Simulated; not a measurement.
# Unfolded bands of ZrBr with displaced atoms

ZrBr (space group C2/m) with its atoms displaced at random by 0.08 Å (root mean square). The left panel holds the bands of the unchanged small cell, the right one the changed cell's states, each weighed by how much of the small cell's wave vector k it holds. For this picture levels are drawn 160 meV wide (full width at half height); dark means much weight. Lines join levels by number, so crossings can look like narrow gaps. Computed with LDA (a plane-wave cutoff of 420 eV and 6 × 4 × 4 k-points). Zero is the Fermi level.

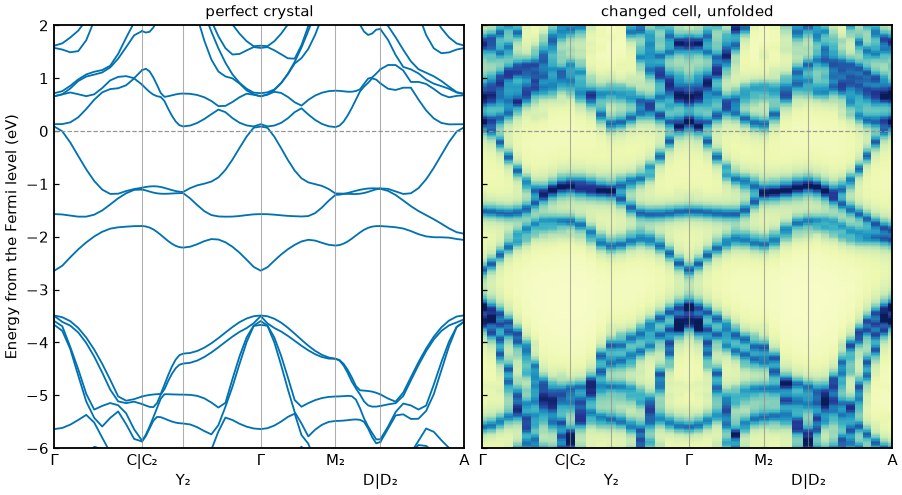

Of the filled weight down to −5.0 eV, 54 % lies in levels that hold at least 0.8 of a state, those at one energy counted together, and 24 % in fragments under 0.5. So the bands are blurred but not washed out by the displacements. A real crystal averages over many such arrangements, which smooths the split levels into broad bands. At this cell the functional itself gives a pressure of −5 GPa. Whether ZrBr takes this structure at room conditions isn't tested here. Spin–orbit coupling is left out.

Wall times of the underlying runs (LDA, ZrBr, cutoff 420 eV), all on 2 threads of Arm Neoverse V2, shared host:

| run | atoms | k-mesh | dense mesh | wall time |
| --- | --- | --- | --- | --- |
| SCF, states at listed k-points and DOS | 16 | 6×4×4 | – | 4.3 min |
| SCF, bands and DOS | 4 | 14×14×4 | 18×18×6 | 42 s |
